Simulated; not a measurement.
# Ge₂H₃ (doublet): PBE0, B3LYP over a scan of the distance Ge1–H3, cc-pVDZ

Aim: run Ge₂H₃ (doublet) with these functionals over a scan of the distance Ge1–H3, and hold them against the top wave-function level at the same points.

Method: cc-pVDZ, all electrons in the functionals; program: unnamed code, Gaussian basis.

Plan: PBE0, B3LYP, at 1.225 Å; 1.416 Å; 1.548 Å; 1.683 Å; 1.897 Å; 2.141 Å; 2.456 Å; 2.857 Å; 3.339 Å; 4.203 Å; 5.378 Å.

25 further runs of the same task are left out: 1 for a known fault of the program, 1 for a mislabelled method, 15 that didn't finish, 8 set aside as unsound or not needed.

## 1. The system

The geometry derives from a PBE0/def2-TZVP stationary point (not a proven minimum). One bond is set to the value named and the two fragments are kept rigid. No spin-orbit coupling is included. The filled d shell of Ge may be among the frozen orbitals whatever the setting's name suggests; the logs give the count.

5 atoms, charge 0, spin multiplicity 2.

Atoms are counted from 1 here; the program's logs count them from 0.

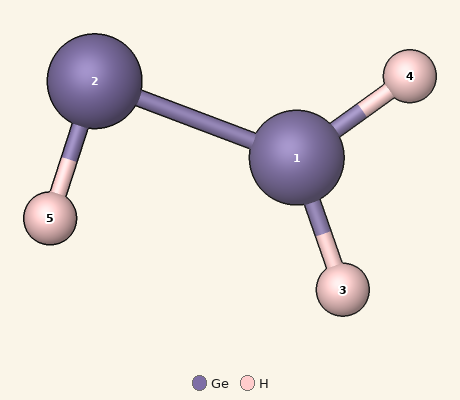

The structure; germanium purple, hydrogen pink; atoms are numbered from 1 in the order of the file.

No dispersion term is added. B3LYP takes the VWN-RPA correlation.

The geometry shown and the zero of energy belong to the point 1.548 Å. The yardstick, UCCSDT(Q), and other wave-function levels (R restricted, U unrestricted, valence and pair active spaces) come from earlier runs.

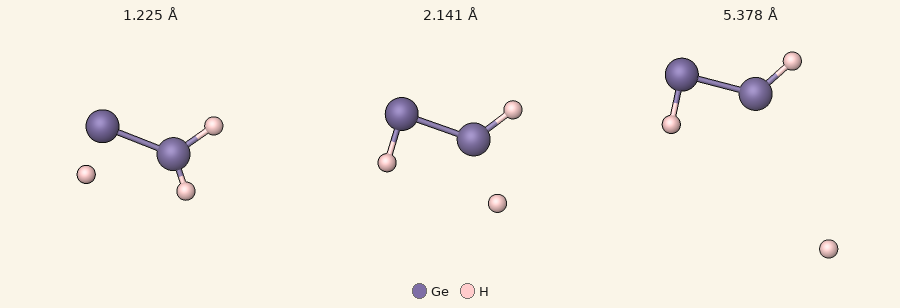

Three points of the scan; sticks are drawn by distance.

## 2. PBE0, 1.225 Å

The input, in.yaml:

```yaml
crystal:
  periodic: [false, false, false]
  atoms:
    - {symbol: Ge, position_ang: [0.000000, 0.014895, 1.182614]}
    - {symbol: Ge, position_ang: [0.000000, -0.032628, -1.221987]}
    - {symbol: H, position_ang: [0.000000, 0.969265, 1.950601]}
    - {symbol: H, position_ang: [0.000000, -1.253531, 2.069990]}
    - {symbol: H, position_ang: [0.000000, 1.562234, -1.183086]}
basis:
  gaussian: {orbitals: cc-pVDZ}
magnetization: {spin_polarized: true, initial_magnetization: 1}
hamiltonian: {xc: {name: PBE0}}
output: {orbitals: {seedname: orbitals}}
```

On the command line:

```bash
> dft run in.yaml --threads 1 --pin off --events-out ev --progress --plain --max-ram 2393MiB
```

What it wrote, cut to the lines that bear on the results:

```text
Functional definition: PBE0
  name "PBE0"
  cite "Adamo & Barone, J. Chem. Phys. 110, 6158 (1999) doi:10.1063/1.478522"
  cite "Perdew, Burke & Ernzerhof, Phys. Rev. Lett. 77, 3865 (1996) doi:10.1103/PhysRevLett.77.3865"
  parent pbe
[...]
784 factors; integrals over basis functions are off by at most 1.2e-3 eV
[...]
mean field -113066.22623111 eV, -4155.1071749527 hartree, gradient 2.5e-5 eV, S^2 0.753485; 1 other end points of the search recorded, 0 dependent functions left out
reference -113066.22625702 eV, -4155.1071759046 hartree; 34, 33 occupied and 35, 36 virtual orbitals, 784 factors
Total energy: -113066.22625702 eV, -4155.1071759046 hartree
```

Run time: 3.1 s. Hardware: 1 thread of AMD EPYC 9R14, shared host.

From the report: ⟨S²⟩ of the determinant 0.753 (pure doublet: 0.75).

## 3. PBE0, 1.416 Å

The input, in.yaml:

```yaml
crystal:
  periodic: [false, false, false]
  atoms:
    - {symbol: Ge, position_ang: [0.000000, 0.013884, 1.181800]}
    - {symbol: Ge, position_ang: [0.000000, -0.033639, -1.222801]}
    - {symbol: H, position_ang: [0.000000, 1.117057, 2.069530]}
    - {symbol: H, position_ang: [0.000000, -1.254542, 2.069176]}
    - {symbol: H, position_ang: [0.000000, 1.561223, -1.183900]}
basis:
  gaussian: {orbitals: cc-pVDZ}
magnetization: {spin_polarized: true, initial_magnetization: 1}
hamiltonian: {xc: {name: PBE0}}
output: {orbitals: {seedname: orbitals}}
```

Launched as before.

What it wrote, cut to the lines that bear on the results:

```text
Functional definition: PBE0
  name "PBE0"
  cite "Adamo & Barone, J. Chem. Phys. 110, 6158 (1999) doi:10.1063/1.478522"
  cite "Perdew, Burke & Ernzerhof, Phys. Rev. Lett. 77, 3865 (1996) doi:10.1103/PhysRevLett.77.3865"
  parent pbe
[...]
785 factors; integrals over basis functions are off by at most 1.2e-3 eV
[...]
mean field -113067.46768539 eV, -4155.1527975558 hartree, gradient 3.5e-5 eV, S^2 0.753476; 1 other end points of the search recorded, 0 dependent functions left out
reference -113067.46771077 eV, -4155.1527984887 hartree; 34, 33 occupied and 35, 36 virtual orbitals, 785 factors
Total energy: -113067.46771077 eV, -4155.1527984887 hartree
```

It took 3.5 s on 1 thread of AMD EPYC 9R14, shared host.

From the report: ⟨S²⟩ of the determinant 0.753 (pure doublet: 0.75).

Orbitals, density, ELF and potential are computed afterwards from the orbital file.

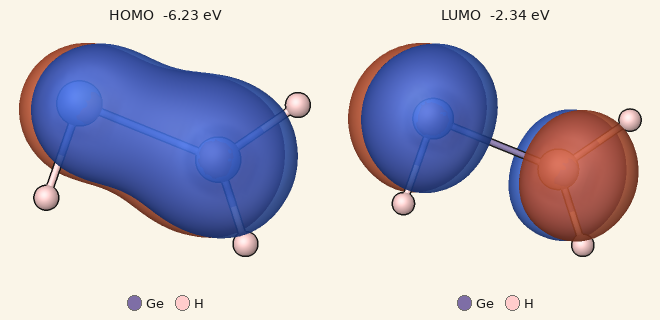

Frontier orbitals at PBE0/cc-pVDZ (alpha spin); each surface holds 70 % of the orbital's density, blue and red mark the sign.

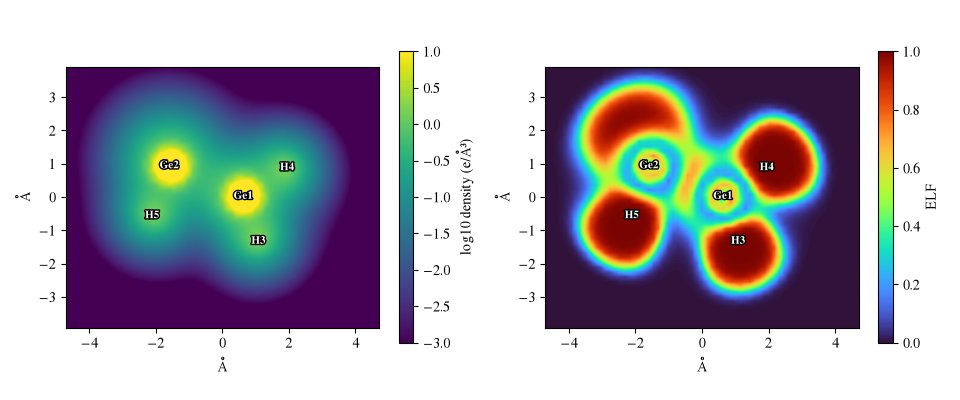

Density (left) and ELF (right) in a plane through or near 5 of the atoms.

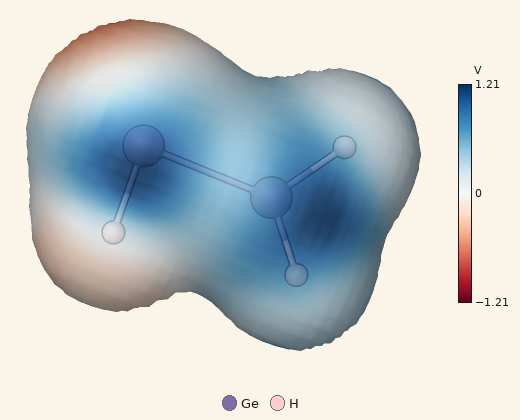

Electrostatic potential on the surface of density 0.002 e/bohr³; red is low, blue high. It runs from -0.55 to 1.21 V.

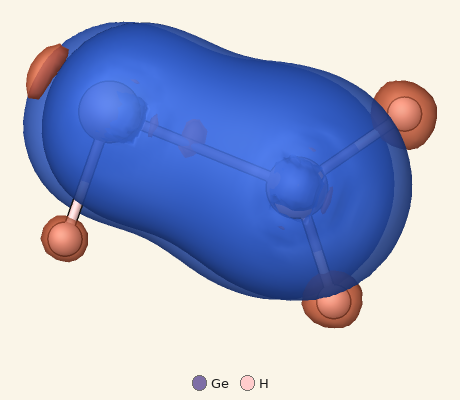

Spin density at ±0.01 e/Å³ (alpha excess blue, beta excess red).

## 4. PBE0, 1.548 Å

The input, in.yaml:

```yaml
crystal:
  periodic: [false, false, false]
  atoms:
    - {symbol: Ge, position_ang: [0.000000, 0.013184, 1.181237]}
    - {symbol: Ge, position_ang: [0.000000, -0.034339, -1.223364]}
    - {symbol: H, position_ang: [0.000000, 1.219299, 2.151804]}
    - {symbol: H, position_ang: [0.000000, -1.255242, 2.068613]}
    - {symbol: H, position_ang: [0.000000, 1.560523, -1.184463]}
basis:
  gaussian: {orbitals: cc-pVDZ}
magnetization: {spin_polarized: true, initial_magnetization: 1}
hamiltonian: {xc: {name: PBE0}}
output: {orbitals: {seedname: orbitals}}
```

Launched as before.

What it wrote, cut to the lines that bear on the results:

```text
Functional definition: PBE0
  name "PBE0"
  cite "Adamo & Barone, J. Chem. Phys. 110, 6158 (1999) doi:10.1063/1.478522"
  cite "Perdew, Burke & Ernzerhof, Phys. Rev. Lett. 77, 3865 (1996) doi:10.1103/PhysRevLett.77.3865"
  parent pbe
[...]
785 factors; integrals over basis functions are off by at most 1.2e-3 eV
[...]
mean field -113067.64940634 eV, -4155.1594756774 hartree, gradient 7.5e-5 eV, S^2 0.753480; 1 other end points of the search recorded, 0 dependent functions left out
reference -113067.64943144 eV, -4155.1594765999 hartree; 34, 33 occupied and 35, 36 virtual orbitals, 785 factors
Total energy: -113067.64943144 eV, -4155.1594765999 hartree
```

Run time: 3.2 s. Hardware: 1 thread of AMD EPYC 9R14, shared host.

From the report: ⟨S²⟩ of the determinant 0.753 (pure doublet: 0.75).

## 5. PBE0, 1.683 Å

The input, in.yaml:

```yaml
crystal:
  periodic: [false, false, false]
  atoms:
    - {symbol: Ge, position_ang: [0.000000, 0.012470, 1.180663]}
    - {symbol: Ge, position_ang: [0.000000, -0.035053, -1.223938]}
    - {symbol: H, position_ang: [0.000000, 1.323657, 2.235782]}
    - {symbol: H, position_ang: [0.000000, -1.255956, 2.068039]}
    - {symbol: H, position_ang: [0.000000, 1.559809, -1.185037]}
basis:
  gaussian: {orbitals: cc-pVDZ}
magnetization: {spin_polarized: true, initial_magnetization: 1}
hamiltonian: {xc: {name: PBE0}}
output: {forces: true, orbitals: {seedname: orbitals}}
```

Launched as before.

What it wrote:

```text
Functional definition: PBE0
  name "PBE0"
  cite "Adamo & Barone, J. Chem. Phys. 110, 6158 (1999) doi:10.1063/1.478522"
  cite "Perdew, Burke & Ernzerhof, Phys. Rev. Lett. 77, 3865 (1996) doi:10.1103/PhysRevLett.77.3865"
  parent pbe
  parameter a = 0.25
  parameter kappa = 0.804
  parameter beta = 0.06672455060314922
  exchange = (1 - a)*pbe_x(kappa = kappa, mu = beta*pi^2/3) + a*exact_x
  correlation = pbe_c(beta = beta)
786 factors; integrals over basis functions are off by at most 1.2e-3 eV
mean field evaluation 1: about -113067.2351 eV, gradient 6.0e0 eV
mean field evaluation 2: about -113067.4487 eV, gradient 3.0e0 eV
mean field evaluation 4: about -113067.5206 eV, gradient 2.9e-1 eV
mean field evaluation 8: about -113067.5377 eV, gradient 1.5e-2 eV
mean field evaluation 16: about -113067.5377 eV, gradient 7.6e-5 eV
mean field -113067.53770487 eV, -4155.1553707242 hartree, gradient 7.6e-5 eV, S^2 0.753509; 1 other end points of the search recorded, 0 dependent functions left out
the calculation of the forces begins
reference -113067.53772988 eV, -4155.1553716433 hartree; 34, 33 occupied and 35, 36 virtual orbitals, 786 factors
Total energy: -113067.53772988 eV, -4155.1553716433 hartree
Atom 0 at     0.000000     0.012470     1.180663 Å, force    -0.000000     1.257601     0.942609 eV/Å
Atom 1 at     0.000000    -0.035053    -1.223938 Å, force     0.000000    -0.035303    -0.042909 eV/Å
Atom 2 at     0.000000     1.323657     2.235782 Å, force     0.000000    -1.234433    -0.962772 eV/Å
Atom 3 at     0.000000    -1.255956     2.068039 Å, force     0.000000    -0.047583     0.084646 eV/Å
Atom 4 at     0.000000     1.559809    -1.185037 Å, force    -0.000000     0.059718    -0.021573 eV/Å
Dipole moment:     0.000000    -0.033443     0.101929 e Å
```

Wall time 3.7 s (1 thread of AMD EPYC 9R14, shared host).

From the report: ⟨S²⟩ of the determinant 0.754 (pure doublet: 0.75).

From 1.548 Å: +2.6 kcal/mol.

## 6. PBE0, 1.897 Å

The input, in.yaml:

```yaml
crystal:
  periodic: [false, false, false]
  atoms:
    - {symbol: Ge, position_ang: [0.000000, 0.011337, 1.179751]}
    - {symbol: Ge, position_ang: [0.000000, -0.036186, -1.224850]}
    - {symbol: H, position_ang: [0.000000, 1.489247, 2.369033]}
    - {symbol: H, position_ang: [0.000000, -1.257089, 2.067127]}
    - {symbol: H, position_ang: [0.000000, 1.558676, -1.185949]}
basis:
  gaussian: {orbitals: cc-pVDZ}
magnetization: {spin_polarized: true, initial_magnetization: 1}
hamiltonian: {xc: {name: PBE0}}
output: {orbitals: {seedname: orbitals}}
```

Launched as before.

What it wrote, cut to the lines that bear on the results:

```text
Functional definition: PBE0
  name "PBE0"
  cite "Adamo & Barone, J. Chem. Phys. 110, 6158 (1999) doi:10.1063/1.478522"
  cite "Perdew, Burke & Ernzerhof, Phys. Rev. Lett. 77, 3865 (1996) doi:10.1103/PhysRevLett.77.3865"
  parent pbe
[...]
786 factors; integrals over basis functions are off by at most 1.2e-3 eV
[...]
mean field -113067.05897516 eV, -4155.1377777318 hartree, gradient 4.5e-5 eV, S^2 0.753712; 1 other end points of the search recorded, 0 dependent functions left out
reference -113067.05900029 eV, -4155.1377786555 hartree; 34, 33 occupied and 35, 36 virtual orbitals, 786 factors
Total energy: -113067.05900029 eV, -4155.1377786555 hartree
```

Wall time 3.4 s (1 thread of AMD EPYC 9R14, shared host).

From the report: ⟨S²⟩ of the determinant 0.754 (pure doublet: 0.75).

From 1.548 Å: +13.6 kcal/mol.

## 7. PBE0, 2.141 Å

The input, in.yaml:

```yaml
crystal:
  periodic: [false, false, false]
  atoms:
    - {symbol: Ge, position_ang: [0.000000, 0.010045, 1.178711]}
    - {symbol: Ge, position_ang: [0.000000, -0.037478, -1.225890]}
    - {symbol: H, position_ang: [0.000000, 1.678050, 2.520963]}
    - {symbol: H, position_ang: [0.000000, -1.258381, 2.066087]}
    - {symbol: H, position_ang: [0.000000, 1.557384, -1.186989]}
basis:
  gaussian: {orbitals: cc-pVDZ}
magnetization: {spin_polarized: true, initial_magnetization: 1}
hamiltonian: {xc: {name: PBE0}}
output: {orbitals: {seedname: orbitals}}
```

Same command.

What it wrote, cut to the lines that bear on the results:

```text
Functional definition: PBE0
  name "PBE0"
  cite "Adamo & Barone, J. Chem. Phys. 110, 6158 (1999) doi:10.1063/1.478522"
  cite "Perdew, Burke & Ernzerhof, Phys. Rev. Lett. 77, 3865 (1996) doi:10.1103/PhysRevLett.77.3865"
  parent pbe
[...]
785 factors; integrals over basis functions are off by at most 1.2e-3 eV
[...]
mean field -113066.36146004 eV, -4155.1121445240 hartree, gradient 4.6e-5 eV, S^2 0.755209; 3 other end points of the search recorded, 0 dependent functions left out
reference -113066.36148562 eV, -4155.1121454640 hartree; 34, 33 occupied and 35, 36 virtual orbitals, 785 factors
Total energy: -113066.36148562 eV, -4155.1121454640 hartree
```

It took 3.9 s on 1 thread of AMD EPYC 9R14, shared host.

From the report: ⟨S²⟩ of the determinant 0.755 (pure doublet: 0.75).

From 1.548 Å: +29.7 kcal/mol.

Orbitals, density, ELF and potential are computed afterwards from the orbital file.

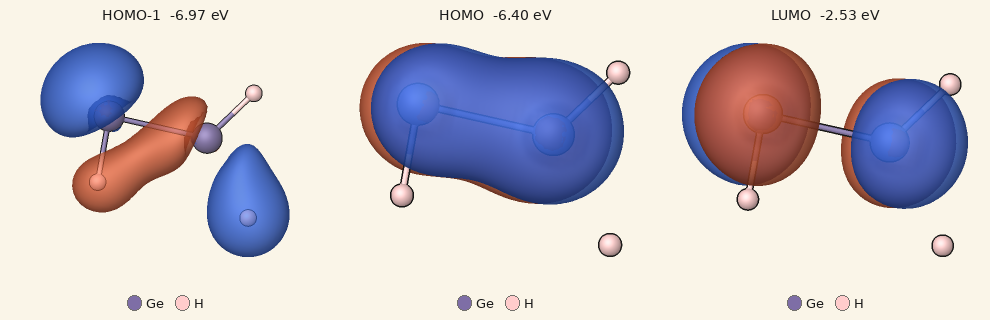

Frontier orbitals at PBE0/cc-pVDZ (alpha spin); each surface holds 70 % of the orbital's density, blue and red mark the sign.

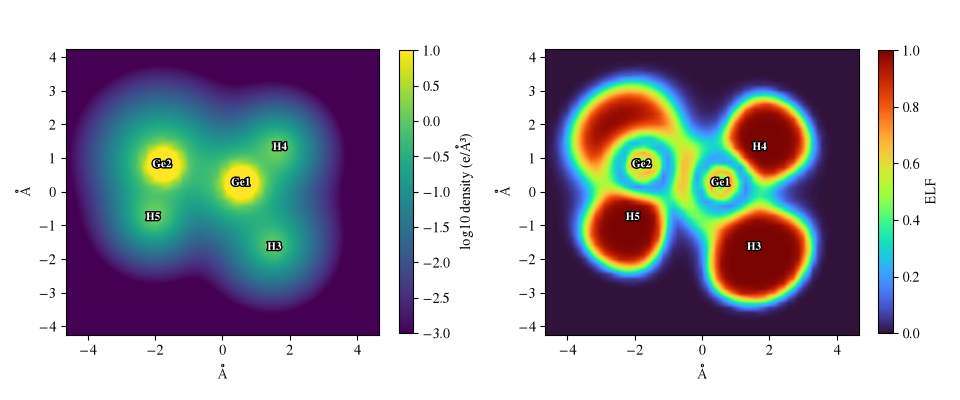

Density (left) and ELF (right) in a plane through or near 5 of the atoms.

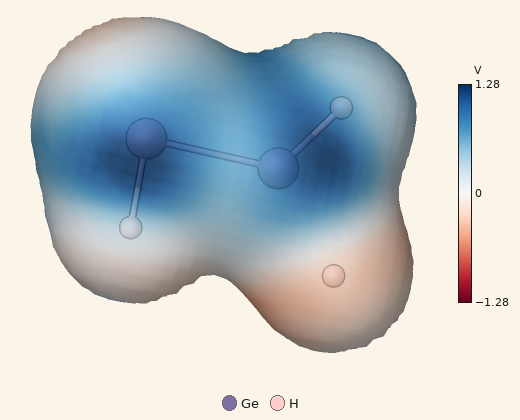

The potential that a unit positive charge feels on the 0.002 e/bohr³ surface, from -0.41 to 1.28 V.

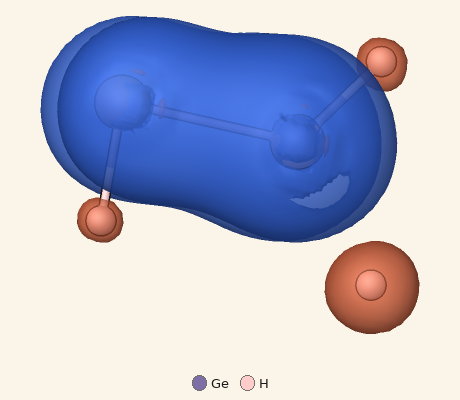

Spin density at ±0.01 e/Å³ (alpha excess blue, beta excess red).

(Continued in part 2 of 3.)
